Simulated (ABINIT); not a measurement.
**Positron calculation of PbF$_{2}$ (part 1 of 2)**

System: PbF$_{2}$ (3 atoms in the cell).
Method: Kohn-Sham DFT of a periodic cell, LDA, JTH PAW LDA v2.0, no spin polarisation (ABINIT 10.8.3).

The structure derives from an entry of the Crystallography Open Database.

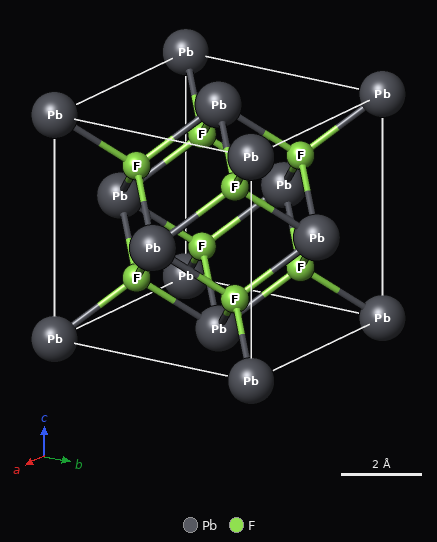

*The input geometry (ball-and-stick view of the cell 4 times as large as that of the calculation, set on its symmetry axes, seen at an oblique angle). An atom can appear more than once, as a periodic image.*

## Input
```
ndtset 2

pp_dirpath "./"
pseudos "Pb.LDA_PW-JTH.xml, F.LDA_PW-JTH.xml"

acell 3*1.0 Angstrom
rprim
     0.0000000000     2.9636600000     2.9636600000
     2.9636600000     0.0000000000     2.9636600000
     2.9636600000     2.9636600000     0.0000000000
ntypat 2
znucl 82 9
natom 3
typat 1 2 2
xred
            0.0            0.0            0.0
            3/4            3/4            3/4
            1/4            1/4            1/4

ecut 517.016339 eV
pawecutdg 38.0

ixc 7

nstep 80

iomode 3
prteig 0
prtebands 0
prtwf 0

kptopt1 1
ngkpt1 6 6 6
nshiftk1 1
shiftk1 0.0 0.0 0.0
nband1 18
occopt1 3
tsmear1 0.00183747
tolvrs1 1.0e-10
prtden1 1

positron2 1
ixcpositron2 11
getden2 1
kptopt2 0
nkpt2 1
kpt2 0.0 0.0 0.0
nband2 1
occopt2 2
occ2 1.0
posocc2 1.0
toldfe2 1.0e-7
nline2 10
nnsclo2 2
optforces2 0
optstress2 0
prtden2 0
```

Run on 1 thread of Arm Neoverse V2, 24 GiB of memory available, shared host.

Command:
```bash
abinit run.abi > log 2>&1
```

## Output
```
.Version 10.8.3 of ABINIT
 DATASET    1 : space group Fm -3 m (#225); Bravais cF (face-center cubic)
================================================================================
 Values of the parameters that define the memory need for DATASET  1.
     intxc =       0    ionmov =       0      iscf =      17    lmnmax =      18
     lnmax =       6     mgfft =      32  mpssoang =       3    mqgrid =    3001
     natom =       3  nloc_mem =       2    nspden =       1   nspinor =       1
    nsppol =       1      nsym =      48    n1xccc =       1    ntypat =       2
    occopt =       3   xclevel =       1
       mpw =        1400          nfft =       32768          nkpt =          16
 PAW method is used; the additional fine FFT grid is defined by:
   mgfftf=        45    nfftf =     91125
================================================================================
================================================================================

 DATASET    2 : space group Fm -3 m (#225); Bravais cF (face-center cubic)
================================================================================
 Values of the parameters that define the memory need for DATASET  2.
     intxc =       0    ionmov =       0      iscf =      17    lmnmax =      18
     lnmax =       6     mgfft =      32  mpssoang =       3    mqgrid =    3001
     natom =       3  nloc_mem =       2    nspden =       1   nspinor =       1
    nsppol =       1      nsym =      48    n1xccc =       1    ntypat =       2
    occopt =       2   xclevel =       1
       mpw =         706          nfft =       32768          nkpt =           1
 PAW method is used; the additional fine FFT grid is defined by:
   mgfftf=        45    nfftf =     91125
================================================================================
================================================================================

--------------------------------------------------------------------------------
------------- Echo of variables that govern the present computation ------------
--------------------------------------------------------------------------------
 -outvars: echo values of preprocessed input variables --------
            acell      1.8897261259E+00  1.8897261259E+00  1.8897261259E+00 Bohr
              amu      2.07200000E+02  1.89984032E+01
             ecut      1.90000000E+01 Hartree
           getden1          0
           getden2          1
              ixc           7
      ixcpositron1          1
      ixcpositron2         11
           jdtset        1    2
           kptopt1          1
           kptopt2          0
         kptrlatt        6    0    0      0    6    0      0    0    6
          kptrlen1     4.75218670E+01
          kptrlen2     3.00000000E+01
            natom           3
            nband1         18
            nband2          1
           ndtset           2
            ngfft          32      32      32
          ngfftdg          45      45      45
             nkpt1         16
             nkpt2          1
            nline1          4
            nline2         10
           nnsclo1          0
           nnsclo2          2
            nstep          80
             nsym          48
           ntypat           2
           occopt1          3
           occopt2          2
        optforces1          2
        optforces2          0
        optstress1          1
        optstress2          0
        pawecutdg      3.80000000E+01 Hartree
         positron1          0
         positron2          1
           prtden1          1
           prtden2          0
        prtebands           0
           prteig           0
            prtwf           0
            rprim      0.0000000000E+00  2.9636600000E+00  2.9636600000E+00
                       2.9636600000E+00  0.0000000000E+00  2.9636600000E+00
                       2.9636600000E+00  2.9636600000E+00  0.0000000000E+00
           shiftk1     0.00000000E+00  0.00000000E+00  0.00000000E+00
           shiftk2     5.00000000E-01  5.00000000E-01  5.00000000E-01
          spgroup         225
           toldfe1     0.00000000E+00 Hartree
           toldfe2     1.00000000E-07 Hartree
           tolvrs1     1.00000000E-10
           tolvrs2     0.00000000E+00
           tsmear1     1.83747000E-03 Hartree
           tsmear2     1.00000000E-02 Hartree
            typat      1  2  2
           useylm           1
           xangst      0.0000000000E+00  0.0000000000E+00  0.0000000000E+00
                       4.4454900000E+00  4.4454900000E+00  4.4454900000E+00
                       1.4818300000E+00  1.4818300000E+00  1.4818300000E+00
            xcart      0.0000000000E+00  0.0000000000E+00  0.0000000000E+00
                       8.4007585955E+00  8.4007585955E+00  8.4007585955E+00
                       2.8002528652E+00  2.8002528652E+00  2.8002528652E+00
             xred      0.0000000000E+00  0.0000000000E+00  0.0000000000E+00
                       7.5000000000E-01  7.5000000000E-01  7.5000000000E-01
                       2.5000000000E-01  2.5000000000E-01  2.5000000000E-01
            znucl       82.00000    9.00000

================================================================================

 chkinp: Checking input parameters for consistency, jdtset=   1.

 chkinp: Checking input parameters for consistency, jdtset=   2.

================================================================================
== DATASET  1 ==================================================================

--- !DatasetInfo
iteration_state: {dtset: 1, }
dimensions: {natom: 3, nkpt: 16, mband: 18, nsppol: 1, nspinor: 1, nspden: 1, mpw: 1400, }
cutoff_energies: {ecut:  19.0, pawecutdg:  38.0, }
electrons: {nelect:   2.80000000E+01, charge:   0.00000000E+00, occopt:   3.00000000E+00, tsmear:   1.83747000E-03, }
meta: {optdriver: 0, ionmov: 0, optcell: 0, iscf: 17, paral_kgb: 0, }
...

 Exchange-correlation functional for the present dataset will be:
  LDA: Perdew-Wang 92 LSD fit to Ceperley-Alder data - ixc=7
  J.P.Perdew and Y.Wang, PRB 45, 13244 (1992)

 Real(R)+Recip(G) space primitive vectors, cartesian coordinates (Bohr,Bohr^-1):
 R(1)=  0.0000000  5.6005057  5.6005057  G(1)= -0.0892777  0.0892777  0.0892777
 R(2)=  5.6005057  0.0000000  5.6005057  G(2)=  0.0892777 -0.0892777  0.0892777
 R(3)=  5.6005057  5.6005057  0.0000000  G(3)=  0.0892777  0.0892777 -0.0892777
 Unit cell volume ucvol=  3.5132717E+02 bohr^3
 Angles (23,13,12)=  6.00000000E+01  6.00000000E+01  6.00000000E+01 degrees

 Coarse grid specifications (used for wave-functions):

 getcut: wavevector=  0.0000  0.0000  0.0000  ngfft=  32  32  32
         ecut(hartree)=     19.000   => boxcut(ratio)=   2.05904

 Fine grid specifications (used for densities):

 getcut: wavevector=  0.0000  0.0000  0.0000  ngfft=  45  45  45
         ecut(hartree)=     38.000   => boxcut(ratio)=   2.00195

--- Pseudopotential description ------------------------------------------------
- pspini: atom type   1  psp file is ./Pb.LDA_PW-JTH.xml
 Pseudopotential format is: paw10
 basis_size (lnmax)=  6 (lmn_size= 18), orbitals=   0   0   1   1   2   2
 Spheres core radius: rc_sph= 2.40264019
 Shapefunction is BESSEL type: shapef(r,l)=aa(1,l)*jl(q(1,l)*r)+aa(2,l)*jl(q(2,l)*r)
 Radius for shape functions =  2.00872932
 Compensation charge density is not taken into account in XC energy/potential

- pspini: atom type   2  psp file is ./F.LDA_PW-JTH.xml
 Pseudopotential format is: paw10
 basis_size (lnmax)=  4 (lmn_size=  8), orbitals=   0   0   1   1
 Spheres core radius: rc_sph= 1.40288605
 Shapefunction is SIN type: shapef(r)=[sin(pi*r/rshp)/(pi*r/rshp)]**2
 Radius for shape functions =  1.20455331
 Compensation charge density is not taken into account in XC energy/potential

   9.32937430E+02                                ecore*ucvol(ha*bohr**3)
--------------------------------------------------------------------------------

================================================================================

--- !BeginCycle
iteration_state: {dtset: 1, }
solver: {iscf: 17, nstep: 80, nline: 4, wfoptalg: 10, }
tolerances: {tolvrs: 1.00E-10, }
...

     iter   Etot(hartree)      deltaE(h)  residm     nres2
 ETOT  1  -108.01764561571    -1.080E+02 2.393E+00 2.487E+01
 ETOT  2  -110.55642678074    -2.539E+00 8.403E-01 1.422E+02
 ETOT  3  -110.31907804123     2.373E-01 7.692E-02 5.460E+01
 ETOT  4  -110.34633196532    -2.725E-02 2.867E-02 4.681E+01
 ETOT  5  -110.52622111573    -1.799E-01 3.856E-02 1.332E+02
 ETOT  6  -110.20208614849     3.241E-01 6.512E-02 4.708E+00
 ETOT  7  -110.25771140458    -5.563E-02 1.014E-02 2.405E+01
 ETOT  8  -110.25797631556    -2.649E-04 3.659E-02 2.378E+01
 ETOT  9  -110.26478468038    -6.808E-03 7.290E-04 2.841E+01
 ETOT 10  -110.35052457790    -8.574E-02 5.952E-03 8.603E+01
 ETOT 11  -110.41308149345    -6.256E-02 2.623E-03 1.227E+02
 ETOT 12  -110.26471721283     1.484E-01 2.509E-01 1.576E+01
 ETOT 13  -110.28371494335    -1.900E-02 2.907E-03 1.958E+01
 ETOT 14  -110.23164838435     5.207E-02 4.884E-03 2.184E+00
 ETOT 15  -110.22976636717     1.882E-03 7.580E-04 1.378E+00
 ETOT 16  -110.23088286001    -1.116E-03 9.224E-05 1.602E+00
 ETOT 17  -110.22685642441     4.026E-03 2.645E-04 1.094E+00
 ETOT 18  -110.22509171732     1.765E-03 1.090E-04 8.889E-01
 ETOT 19  -110.22357973990     1.512E-03 1.395E-04 3.570E-01
 ETOT 20  -110.22324911450     3.306E-04 2.492E-05 1.770E-01
 ETOT 21  -110.22313305101     1.161E-04 1.265E-05 2.411E-03
 ETOT 22  -110.22313505684    -2.006E-06 8.670E-07 3.306E-05
 ETOT 23  -110.22313526943    -2.126E-07 5.408E-07 6.161E-06
 ETOT 24  -110.22313534495    -7.552E-08 4.934E-08 5.512E-07
 ETOT 25  -110.22313534448     4.669E-10 1.474E-08 5.317E-08
 ETOT 26  -110.22313534539    -9.086E-10 1.471E-09 7.239E-09
 ETOT 27  -110.22313534561    -2.166E-10 1.612E-09 3.663E-10
 ETOT 28  -110.22313534561    -5.244E-12 3.457E-11 1.353E-10
 ETOT 29  -110.22313534561    -7.816E-13 2.124E-11 7.558E-12

 At SCF step   29       nres2   =  7.56E-12 < tolvrs=  1.00E-10 =>converged.

 Cartesian components of stress tensor (hartree/bohr^3)
  sigma(1 1)=  2.16069439E-04  sigma(3 2)=  0.00000000E+00
  sigma(2 2)=  2.16069439E-04  sigma(3 1)=  0.00000000E+00
  sigma(3 3)=  2.16069439E-04  sigma(2 1)=  0.00000000E+00

--- !ResultsGS
iteration_state: {dtset: 1, }
comment   : Summary of ground state results
lattice_vectors:
- [  0.0000000,   5.6005057,   5.6005057, ]
- [  5.6005057,   0.0000000,   5.6005057, ]
- [  5.6005057,   5.6005057,   0.0000000, ]
lattice_lengths: [   7.92031,    7.92031,    7.92031, ]
lattice_angles: [ 60.000,  60.000,  60.000, ] # degrees, (23, 13, 12)
lattice_volume:   3.5132717E+02
convergence: {deltae: -7.816E-13, res2:  7.558E-12, residm:  2.124E-11, diffor: null, }
etotal    :  -1.10223135E+02
entropy   :   0.00000000E+00
fermie    :   1.69114984E-01
cartesian_stress_tensor: # hartree/bohr^3
- [  2.16069439E-04,   0.00000000E+00,   0.00000000E+00, ]
- [  0.00000000E+00,   2.16069439E-04,   0.00000000E+00, ]
- [  0.00000000E+00,   0.00000000E+00,   2.16069439E-04, ]
pressure_GPa:  -6.3570E+00
xred      :
- [  0.0000E+00,   0.0000E+00,   0.0000E+00, Pb]
- [  7.5000E-01,   7.5000E-01,   7.5000E-01,  F]
- [  2.5000E-01,   2.5000E-01,   2.5000E-01,  F]
cartesian_forces: # hartree/bohr
- [ -2.19108242E-31,   4.06915306E-31,  -2.19108242E-31, ]
- [ -1.25204710E-31,   1.25204710E-31,  -1.25204710E-31, ]
- [  3.44312951E-31,  -5.32120016E-31,   3.44312951E-31, ]
force_length_stats: {min:   2.16860918E-31, max:   7.21286717E-31, mean:   4.83204363E-31, }
...

 Integrated electronic density in atomic spheres:
 ------------------------------------------------
 Atom  Sphere_radius  Integrated_density
    1        2.40264         11.23124790
    2        1.40289          5.61513914
    3        1.40289          5.61513914

================================================================================

 ----iterations are completed or convergence reached----
```
